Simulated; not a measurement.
## Optical spectrum of Cu2O (Cuprite), level by level

How far do the settings move the optical read-outs of Cu2O (Cuprite)? The cell comes from an older database entry, whose edges can differ from later determinations, mostly by under a per cent.

Main program and level: unnamed code; DFT, PBE, plane-wave PAW, default files, scalar-relativistic, independent-particle optical response without local fields.

The database entry behind the starting cell differs from later determinations by our own check (0.1 to 0.3 % short, probably kX units), so it need not match the best structure at ambient conditions.

**1. The starting structure**

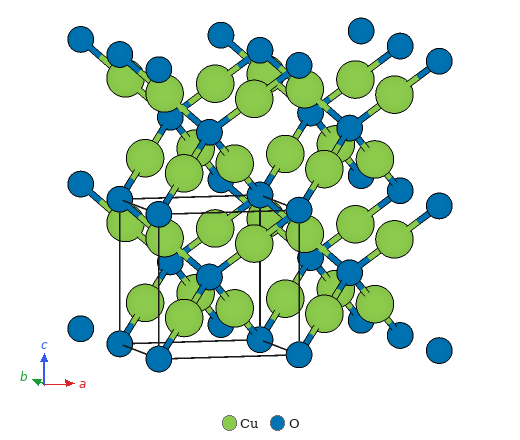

The cell as given, slightly off an axis (copper green, oxygen blue). 2×2×2 cells are drawn. Bonds to atoms that aren't drawn are left out. Some periodic images of atoms are drawn too.

**2. Spectrum**

The spectrum is a sum over vertical transitions between filled and empty bands at the fixed density, so many empty bands are needed.

input.yaml reads:

```yaml
crystal:
  lattice:
    - [4.26, 0.0, 0.0]
    - [0.0, 4.26, 0.0]
    - [0.0, 0.0, 4.26]
  atoms:
    - { symbol: Cu, position: [0.75, 0.25, 0.75] }
    - { symbol: Cu, position: [0.75, 0.75, 0.25] }
    - { symbol: Cu, position: [0.25, 0.75, 0.75] }
    - { symbol: Cu, position: [0.25, 0.25, 0.25] }
    - { symbol: O, position: [0.5, 0.5, 0.5] }
    - { symbol: O, position: [0.0, 0.0, 0.0] }
kpoints:
  mp_grid: { grid: [5, 5, 5] }
scf:
  occupations: { method: fixed }
hamiltonian:
  xc: pbe
  pseudopotentials: { kind: paw }
output:
  optics:
    e_range: [0, 20]
    de: 0.05
    sigma: 0.1
    nscf_kmesh: { grid: [6, 6, 6] }
    bands: { spectra_wanted_up_to: 20 }
```

Command:

```
> dft run input.yaml --threads 4 --pin off --max-ram 8192MiB --backend cpu --events-out ev --progress --plain --runs-dir out
```

Numbers of over 12 decimals in the logs are rounded to 6 here.

Output:

```text
[...]
Crystal: 6 atoms, lattice volume = 77.309 Å³
Basis set: ecut = 420 eV, 1503 PW (Γ)
Bands: 53, of which v1, the nominal top of the filled ones, is band 44 counted from 1 (43 counted from 0)
[...]
Space group: Pn-3m (ITA 224), of the structure as read, at distance tolerance 4.3e-5 Å
k-points: 10 of 125
[...]
preconditioner: auto → Resta (q_TF=auto, 2.788 Å⁻¹)  ε∞=10.9  [insulator: Δε(μ)=0.536 eV  Ē_g=10.020 eV  n_scr=26 (ndim 8)  ℏωp=31.6 eV  f_vac=0.023  ε∞_Penn≈10.9]
[...]
SCF 1 converged in 11 iterations: F = -27632.968124 eV  dr2 = 2.85e-12
[...]
SCF converged after 11 iterations
Free energy (F): -27632.968124 eV
[...]
Fermi energy:    11.000244 eV
[...]
(head of the table of spectra)
# eps_inf(xx yy zz) = 9.567170 9.567170 9.567170
# eps_inf_bands = all
# eps_inf_summed_bands(xx yy zz) = 9.419686 9.419686 9.419686
# eps_inf_completed(xx yy zz) = 9.567170 9.567170 9.567170
# k_sum = mesh_cells
# eps2_relative_error = 0.0007
# eps_inf_relative_error = 0.0037
# f_sum_n_eff(xx yy zz) = 26.477251 26.477251 26.477251 of n_electrons = 88.000000
# f_sum_n_eff_momentum_only(xx yy zz) = 18.478684 18.478684 18.478684
# n_bands = 87
# n_bands_set_by = photon_energy
# valid_up_to_ev = 32.464109
# evaluated_top_ev = 147.700000
# all_electron_strengths = true
# band_completion = completed
# lanczos_steps = 8
# wanted_up_to_ev = 20.000000
# change_inside_cells = 0.0004 (estimated)
```

It took 49 s on 4 threads of Arm Neoverse N1, shared host; peak memory 1.1 GiB; 3.1 min of CPU time.

This step gave:

```
electronic dielectric constant ε∞, mean over x, y and z (by symmetry where fewer were run)                                                          : 9.567
absorption onset, first axis (α over 10⁴ cm⁻¹, or the direct gap if that lies higher)                                                               : 1.192 eV
main peak of Im epsilon, first axis                                                                                                                 : 3.012 eV
photocurrent from vertical transitions in a film 500 nm thick on a perfect mirror (two passes), AM1.5G, no front reflection, all carriers collected : 41.20 mA/cm²
least direct gap on the mesh                                                                                                                        : 0.5340 eV
bands summed                                                                                                                                        : 87
spectra valid up to                                                                                                                                 : 32.46 eV
program's estimate of the k-sum error in Im epsilon                                                                                                 : 0.07 %
electrons in the f-sum                                                                                                                              : 26.48
```

The Im ε, any direction has structure finer than the step of the table below, so its rows give means over 2 eV, whole bins alone (the curve runs from 0 to 20 eV). Peaks (eV: height): 3.0: 16.0, 3.9: 14.1.

The Im ε, any direction by photon energy; means over each step:

| photon energy (eV) | Im ε, any direction |
| --- | --- |
| 2 | 5.10 |
| 4 | 10.1 |
| 6 | 3.34 |
| 8 | 3.01 |
| 10 | 2.07 |
| 12 | 1.65 |
| 14 | 1.20 |
| 16 | 1.07 |
| 18 | 1.06 |

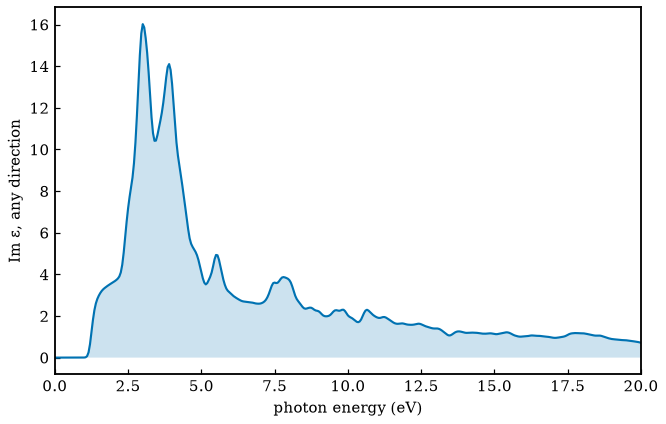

Im ε, any direction, plotted against photon energy.

**3. Norm-conserving files**

Norm-conserving potentials need a higher cutoff and treat the core region otherwise than PAW, so they check the potentials.

This step: DFT, PBE, plane waves, norm-conserving files, scalar-relativistic, independent-particle optical response without local fields.

Edit input.yaml of step 2 so:

```diff
@@ -18,3 +18,3 @@
   xc: pbe
-  pseudopotentials: { kind: paw }
+  pseudopotentials: { kind: nc }
 output:
```

Output:

```text
[...]
Crystal: 6 atoms, lattice volume = 77.309 Å³
Basis set: ecut = 1251.723767 eV, 7809 PW (Γ)
Bands: 53, of which v1, the nominal top of the filled ones, is band 44 counted from 1 (43 counted from 0)
[...]
k-points: 10 of 125
[...]
SCF 1 converged in 9 iterations: F = -21580.394672 eV  dr2 = 7.00e-9
[...]
SCF converged after 9 iterations
Free energy (F): -21580.394672 eV
[...]
Fermi energy:    11.326223 eV
[...]
(head of the table of spectra)
# eps_inf(xx yy zz) = 9.525401 9.525401 9.525401
# eps_inf_bands = all
# eps_inf_summed_bands(xx yy zz) = 9.363981 9.363981 9.363981
# eps_inf_completed(xx yy zz) = 9.525401 9.525401 9.525401
# k_sum = mesh_cells
# eps2_relative_error = 0.0008
# eps_inf_relative_error = 0.0037
# f_sum_n_eff(xx yy zz) = 25.987923 25.987923 25.987923 of n_electrons = 88.000000
# f_sum_n_eff_momentum_only(xx yy zz) = 39.073571 39.073571 39.073571
# n_bands = 87
# n_bands_set_by = photon_energy
# valid_up_to_ev = 32.573149
# evaluated_top_ev = 147.850000
# band_completion = completed
# lanczos_steps = 14
# wanted_up_to_ev = 20.000000
# change_inside_cells = 0.0003 (estimated)
```

Run time: 1.7 min. Hardware: 4 threads; peak memory 1.9 GiB; 6.6 min of CPU time.

Numbers from this step:

- electronic dielectric constant ε∞, mean over x, y and z (by symmetry where fewer were run): 9.525
- absorption onset, first axis (α over 10⁴ cm⁻¹, or the direct gap if that lies higher): 1.214 eV
- main peak of Im epsilon, first axis: 3.015 eV
- photocurrent from vertical transitions in a film 500 nm thick on a perfect mirror (two passes), AM1.5G, no front reflection, all carriers collected: 40.24 mA/cm²
- least direct gap on the mesh: 0.4931 eV
- spectra valid up to: 32.57 eV
- program's estimate of the k-sum error in Im epsilon: 0.08 %
- electrons in the f-sum: 25.99

The Im ε has structure finer than the step of the table below, so its rows give means over 2 eV, whole bins alone (the curve runs from 0 to 20 eV). Peaks (eV: height): base run 3.0: 16.0, 3.9: 14.1; norm-conserving files 3.0: 16.6, 3.9: 14.4.

The runs together. Im ε against photon energy; means over each step:

| photon energy (eV) | base run | norm-conserving files |
| --- | --- | --- |
| 2 | 5.10 | 5.01 |
| 4 | 10.1 | 10.0 |
| 6 | 3.34 | 3.37 |
| 8 | 3.01 | 3.00 |
| 10 | 2.07 | 2.07 |
| 12 | 1.65 | 1.65 |
| 14 | 1.20 | 1.21 |
| 16 | 1.07 | 1.09 |
| 18 | 1.06 | 1.07 |

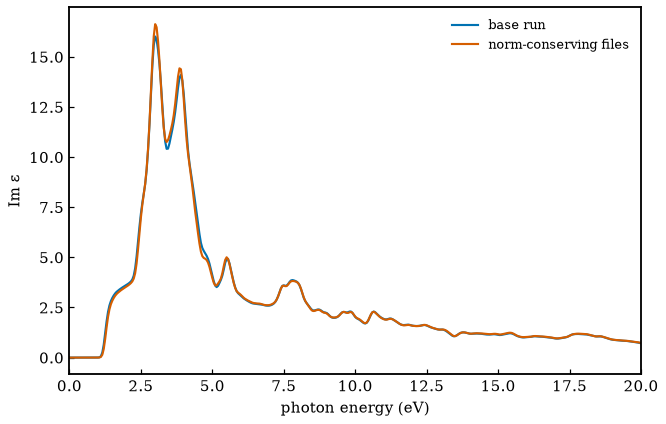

Im ε against photon energy.

ε∞ goes from 9.57 to 9.53, the least direct gap goes from 0.534 to 0.493 eV, the onset goes from 1.19 to 1.21 eV and the main peak stays at 3.01 eV, at 2.0 times the base run's time.

**4. What came out**

```
electronic dielectric constant ε∞, mean over x, y and z (by symmetry where fewer were run) (independent particles)                                  : 9.57
absorption onset, first axis (α over 10⁴ cm⁻¹, or the direct gap if that lies higher)                                                               : 1.19 eV
main peak of Im epsilon, first axis                                                                                                                 : 3.01 eV
photocurrent from vertical transitions in a film 500 nm thick on a perfect mirror (two passes), AM1.5G, no front reflection, all carriers collected : 41.2 mA/cm²
```

**Reading.** ε∞ changes by under 1 % in “norm-conserving files”. The absorption coefficient passes 10⁴ cm⁻¹ only at 1.19 eV, 0.66 eV above the least direct gap: the lowest transitions are weak or forbidden for this polarisation, or few states take part. Excitons and phonon-assisted transitions are missing, and so are local fields; PBE gaps are as a rule too small, which pulls the onset down and ε∞ up. In the base run ε includes the program's bounded estimate of what the bands above those summed add. Besides steps told in other documents, this task had 1 step that ran out of time; those not told in a step above aren't shown.

[Logs are printed without paths, hosts, clocks, repeated set-up lines and the standing remarks that a program may print on its own settings, such as how far it seeks lower states.]

[Hosts, paths, dates, database ids (printed as entryN), source tags and the programs' standing remarks are cut or masked in the printed files.]
